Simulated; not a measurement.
**AsH₂+ (singlet): one geometry, many settings**

What do other methods and options give for AsH₂+ (singlet) at this geometry, and how long do they take?

Program: an electronic-structure code, Gaussian basis. Level of theory: the settings change from run to run. These are calculated values, not measurements.

22 further runs of the same task are left out: 7 that didn't finish, 15 set aside as unsound or not needed.

**1. The system**

The geometry is a PBE0/def2-TZVP stationary point (not a proven minimum) of the parent state, kept for this charge and spin. No spin-orbit coupling is included. The filled d shell of As may be among the frozen orbitals whatever the setting's name suggests; the logs give the count.

3 atoms, charge 1, spin multiplicity 1.

Atoms are counted from 1 here; the program's logs count them from 0.

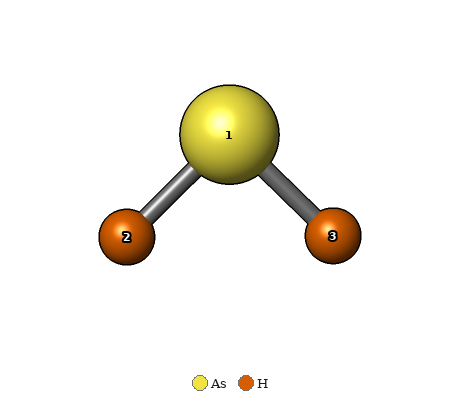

The structure; arsenic yellow, hydrogen orange; atoms are numbered from 1 in the order of the file.

Geometry (Å):

```
atom   x (Å)    y (Å)    z (Å)
 As1  0.0000  -0.0281   0.0000
  H2  0.0000   1.0445  -1.0859
  H3  0.0000   1.0445   1.0859
```

**2. BCCD(T) on RHF/cc-pVTZ**

in.yaml

```yaml
crystal:
  periodic: [false, false, false]
  atoms:
    - {symbol: As, position_ang: [0.000000, -0.028104, 0.000000]}
    - {symbol: H, position_ang: [0.000000, 1.044500, -1.085896]}
    - {symbol: H, position_ang: [0.000000, 1.044492, 1.085904]}
basis:
  gaussian: {orbitals: cc-pVTZ, point_charges: [{charge: 0.50, position_ang: [4.125, -0.962, 0.670]}]}
total_charge: 1
magnetization: {spin_polarized: false}
correlation: {method: bccd_t, electrons: outside_noble_gas}
```

The run is started by

```bash
$ dft run in.yaml --threads 1 --pin off --events-out ev --progress --plain --max-ram 2393MiB
```

Log:

```text
Functional definition: HF
  name "HF"
  cite "Fock, Z. Phys. 61, 126 (1930) doi:10.1007/BF01340294"
  parent pbe
  exchange = exact_x
  correlation = 0
433 factors; integrals over basis functions are off by at most 9.4e-4 eV
mean field evaluation 1: about -60816.9747 eV, gradient 8.6e0 eV
mean field evaluation 2: about -60817.0129 eV, gradient 8.6e0 eV
mean field evaluation 4: about -60817.2891 eV, gradient 9.1e-1 eV
mean field evaluation 8: about -60817.2929 eV, gradient 1.3e-3 eV
mean field evaluation 16: about -60817.2884 eV, gradient 1.1e0 eV
mean field -60817.29289173 eV, -2234.9942903293 hartree, gradient 2.9e-6 eV, S^2 0.000000; 0 other end points of the search recorded, 0 dependent functions left out; unrestricted orbitals would lower it
14 core orbitals not correlated: weight in the atoms' cores, before any rotation towards them, 1.000 or more for the frozen orbitals, at most 0.000 for the correlated occupied ones
reference -60817.29289173 eV, -2234.9942903293 hartree; 3, 3 occupied and 54, 54 virtual orbitals, 433 factors
second order -3.03156959 eV of doubles, -0.00000000 eV of singles
cycle   1  -3.52298078 eV  change   -4.9e-1 eV  update   5.7e-2
cycle   2  -3.73253892 eV  change   -2.1e-1 eV  update   2.4e-2
cycle   3  -3.73963238 eV  change   -7.1e-3 eV  update   7.2e-3
cycle   4  -3.74024788 eV  change   -6.2e-4 eV  update   2.6e-3
cycle   5  -3.74000316 eV  change    2.4e-4 eV  update   1.0e-3
cycle   6  -3.74011203 eV  change   -1.1e-4 eV  update   3.2e-4
cycle   7  -3.74025133 eV  change   -1.4e-4 eV  update   1.1e-4
cycle   8  -3.74026368 eV  change   -1.2e-5 eV  update   3.4e-5
cycle   9  -3.74025102 eV  change    1.3e-5 eV  update   1.1e-5
cycle  10  -3.74025655 eV  change   -5.5e-6 eV  update   5.3e-6
perturbative correction -0.09718749 eV, -0.0035715743 hartree
Total energy: -60821.13033577 eV, -2235.1353137967 hartree
```

Wall time 1.4 s (1 thread of Intel Xeon Platinum 8259CL at 2.50GHz, shared host).

From the report: correlation -3.8374 eV; largest double amplitude 0.09.

**3. MRCISD+Q(4,2)/6-31G**

in.yaml

```yaml
crystal:
  periodic: [false, false, false]
  atoms:
    - {symbol: As, position_ang: [0.000000, -0.028104, 0.000000]}
    - {symbol: H, position_ang: [0.000000, 1.044500, -1.085896]}
    - {symbol: H, position_ang: [0.000000, 1.044492, 1.085904]}
basis:
  gaussian: {orbitals: 6-31G}
total_charge: 1
correlation: {method: fic_mrcisd_q, electrons: outside_noble_gas, active_space: {window: {electrons: 4, orbitals: 2}}}
```

Launched as before.

Log:

```text
Functional definition: HF
  name "HF"
  cite "Fock, Z. Phys. 61, 126 (1930) doi:10.1007/BF01340294"
  parent pbe
  exchange = exact_x
  correlation = 0
314 factors; integrals over basis functions are off by at most 5.3e-4 eV
mean field evaluation 1: about -60807.6644 eV, gradient 6.9e0 eV
mean field evaluation 2: about -60807.6848 eV, gradient 6.9e0 eV
mean field evaluation 4: about -60807.8326 eV, gradient 8.0e-1 eV
mean field evaluation 8: about -60807.8340 eV, gradient 1.9e-4 eV
mean field -60807.83403405 eV, -2234.6466837212 hartree, gradient 6.8e-7 eV, S^2 0.000000; 0 other end points of the search recorded, 0 dependent functions left out; unrestricted orbitals would lower it
reference -60807.83403405 eV, -2234.6466837212 hartree; 17, 17 occupied and 16, 16 virtual orbitals, 314 factors
state -60807.83403405 eV, -2234.6466837212 hartree
contracted CI cycle   1: correlation 0.00000000 eV, 0.0000000000 hartree, residual 9.27e0 eV
contracted CI cycle   2: correlation -1.69433311 eV, -0.0622655932 hartree, residual 2.35e0 eV
contracted CI cycle   3: correlation -1.80147361 eV, -0.0662029339 hartree, residual 7.35e-1 eV
contracted CI cycle   4: correlation -1.81139489 eV, -0.0665675343 hartree, residual 2.56e-1 eV
contracted CI cycle   5: correlation -1.81306281 eV, -0.0666288292 hartree, residual 1.36e-1 eV
contracted CI cycle   6: correlation -1.81344003 eV, -0.0666426920 hartree, residual 5.22e-2 eV
contracted CI cycle   7: correlation -1.81348687 eV, -0.0666444131 hartree, residual 1.60e-2 eV
contracted CI cycle   8: correlation -1.81349083 eV, -0.0666445586 hartree, residual 3.90e-3 eV
contracted CI cycle   9: correlation -1.81349112 eV, -0.0666445692 hartree, residual 1.02e-3 eV
state -60807.83403405 eV, -2234.6466837212 hartree; corrected -60809.75212690 eV, -2234.7171723331 hartree
WARN: 2 active orbitals are nearly empty or full. The corrections depend on them more than the energy does, and are more stable in an active space without them
Total energy: -60809.75212690 eV, -2234.7171723331 hartree
```

Run time: 0.75 s. Hardware: 1 thread of Intel Xeon Platinum 8259CL at 2.50GHz, shared host.

From the report: 1 determinant; active occupations 2.00, 2.00. The report marks this result as in doubt.

**4. HF/cc-pVTZ**

in.yaml

```yaml
crystal:
  periodic: [false, false, false]
  atoms:
    - {symbol: As, position_ang: [0.000000, -0.028104, 0.000000]}
    - {symbol: H, position_ang: [0.000000, 1.044500, -1.085896]}
    - {symbol: H, position_ang: [0.000000, 1.044492, 1.085904]}
basis:
  gaussian: {orbitals: cc-pVTZ, point_charges: [{charge: 0.50, position_ang: [3.604, 0.888, 0.914]}]}
total_charge: 1
magnetization: {spin_polarized: false}
hamiltonian: {xc: hf}
scf: {lower_state_search: off}
output: {orbitals: {seedname: orbitals}}
```

Same command.

Log:

```text
Functional definition: HF
  name "HF"
  cite "Fock, Z. Phys. 61, 126 (1930) doi:10.1007/BF01340294"
  parent pbe
  exchange = exact_x
  correlation = 0
these checks for a lower state are left out or cut short: stability, starts, cluster_reference, orbital_swaps, neighbouring_geometries, increment
600 factors; their error is unknown
mean field evaluation 1: about -60815.0367 eV, gradient 8.6e0 eV
mean field evaluation 2: about -60815.2893 eV, gradient 2.5e0 eV
mean field evaluation 4: about -60815.3145 eV, gradient 1.7e-1 eV
mean field evaluation 8: about -60817.0356 eV, gradient 2.9e-2 eV
mean field -60817.03557298 eV, -2234.9848340395 hartree, gradient 1.3e-6 eV, S^2 0.000000; 0 other end points of the search recorded, 0 dependent functions left out
reference -60817.03557298 eV, -2234.9848340395 hartree; 17, 17 occupied and 54, 54 virtual orbitals, 600 factors
Total energy: -60817.03557298 eV, -2234.9848340395 hartree
Checks for a lower state left out: stability, starts, cluster_reference, orbital_swaps, neighbouring_geometries, increment
```

Run time: 0.36 s. Hardware: 1 thread of Intel Xeon Platinum 8259CL at 2.50GHz, shared host.

**5. CCSD(T) on RHF/cc-pVTZ**

in.yaml

```yaml
crystal:
  periodic: [false, false, false]
  atoms:
    - {symbol: As, position_ang: [0.000000, -0.028104, 0.000000]}
    - {symbol: H, position_ang: [0.000000, 1.044500, -1.085896]}
    - {symbol: H, position_ang: [0.000000, 1.044492, 1.085904]}
basis:
  gaussian: {orbitals: cc-pVTZ}
total_charge: 1
magnetization: {spin_polarized: false}
correlation: {method: ccsd_t, electrons: outside_noble_gas}
scf: {omitted_lower_state_checks: [cluster_reference]}
output: {forces: true}
```

The command is unchanged.

Log:

```text
Functional definition: HF
  name "HF"
  cite "Fock, Z. Phys. 61, 126 (1930) doi:10.1007/BF01340294"
  parent pbe
  exchange = exact_x
  correlation = 0
these checks for a lower state are left out or cut short: cluster_reference
433 factors; integrals over basis functions are off by at most 8.5e-4 eV
mean field evaluation 1: about -60818.6625 eV, gradient 8.5e0 eV
mean field evaluation 2: about -60818.7007 eV, gradient 8.6e0 eV
mean field evaluation 4: about -60818.9760 eV, gradient 8.9e-1 eV
mean field evaluation 8: about -60818.9795 eV, gradient 1.3e-3 eV
mean field -60818.97953319 eV, -2235.0562732598 hartree, gradient 2.5e-6 eV, S^2 0.000000; 0 other end points of the search recorded, 0 dependent functions left out; unrestricted orbitals would lower it
14 core orbitals not correlated: weight in the atoms' cores, before any rotation towards them, 1.000 or more for the frozen orbitals, at most 0.000 for the correlated occupied ones
reference -60818.97953319 eV, -2235.0562732598 hartree; 3, 3 occupied and 54, 54 virtual orbitals, 433 factors
second order -3.02908530 eV of doubles, -0.00000000 eV of singles
cycle   1  -3.51435977 eV  change   -4.9e-1 eV  update   5.7e-2
cycle   2  -3.72876101 eV  change   -2.1e-1 eV  update   2.4e-2
cycle   3  -3.73798923 eV  change   -9.2e-3 eV  update   7.0e-3
cycle   4  -3.73899056 eV  change   -1.0e-3 eV  update   2.6e-3
cycle   5  -3.73874874 eV  change    2.4e-4 eV  update   9.7e-4
cycle   6  -3.73877527 eV  change   -2.7e-5 eV  update   2.9e-4
cycle   7  -3.73888099 eV  change   -1.1e-4 eV  update   9.5e-5
cycle   8  -3.73887040 eV  change    1.1e-5 eV  update   2.9e-5
cycle   9  -3.73886074 eV  change    9.7e-6 eV  update   7.6e-6
cycle  10  -3.73886521 eV  change   -4.5e-6 eV  update   1.6e-6
perturbative correction -0.09396050 eV, -0.0034529847 hartree
the calculation of the forces begins
Total energy: -60822.81235890 eV, -2235.1971270068 hartree
Atom 0 at     0.000000    -0.028104     0.000000 Å, force    -0.000000     0.009989     0.000000 eV/Å
Atom 1 at     0.000000     1.044500    -1.085896 Å, force    -0.000000    -0.004994    -0.077629 eV/Å
Atom 2 at     0.000000     1.044492     1.085904 Å, force     0.000000    -0.004995     0.077629 eV/Å
Dipole moment:    -0.000000     0.184908     0.000001 e Å
Checks for a lower state left out: cluster_reference
```

Wall time 2.4 s (1 thread of Intel Xeon Platinum 8259CL at 2.50GHz, shared host).

From the report: correlation -3.8328 eV; T1 0.012; largest double amplitude 0.09.

[end of part 1 of 2]
